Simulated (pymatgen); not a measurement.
# KFeS₂: X-ray and neutron lines compared

KFeS₂ (space group C2/c, No. 15); a = 7.084 Å, b = 11.303 Å, c = 5.394 Å and β = 113.2°. Both patterns were computed from this one structure by kinematic theory, for Cu Kα radiation (1.5418 Å) and neutrons of 1.594 Å (nuclear scattering alone). The axis d doesn’t depend on the wavelength, so lines of the same planes stand at the same place.

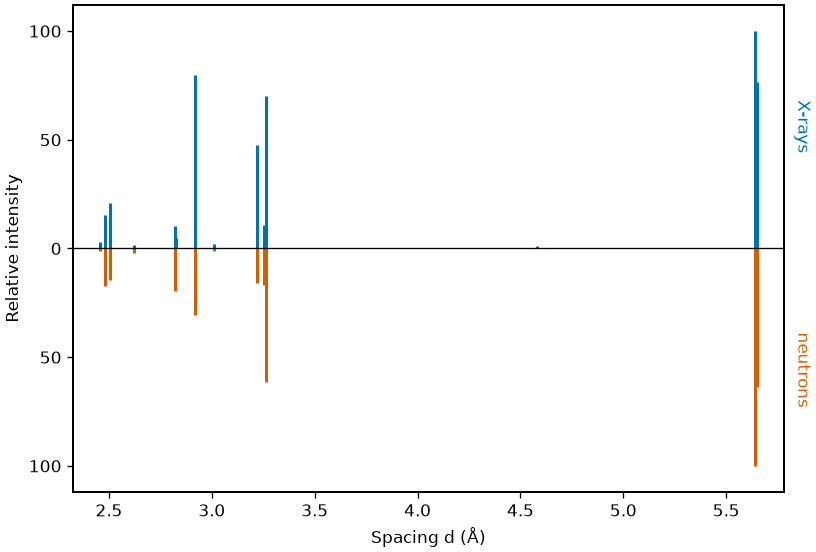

(110), at d = 5.642 Å, is the strongest line with both in the range shown. (221̄) goes from 80 % with X-rays to 31 % with neutrons. X-rays scatter from electrons, so Fe with 26 of them outweighs S with 16, and the atoms' scattering falls off towards small d. Neutrons scatter from nuclei, without such a fall-off, and with scattering lengths that have nothing to do with the number of electrons: 9.4 fm for Fe, 3.7 fm for K and 2.8 fm for S. The X-ray pattern was computed with B factors of 0.5 to 0.7 Å², the neutron pattern with B factors of 1.4 to 1.6 Å². Both patterns are scaled to their strongest line in the range shown; lines under about 1 % are missing.

What the underlying runs cost (pymatgen, KFeS2), all on 1 thread of Arm Neoverse V1, shared host:

| run | wall time |
| --- | --- |
| X-ray powder pattern | 1.4 s |
| neutron powder pattern | 1.4 s |
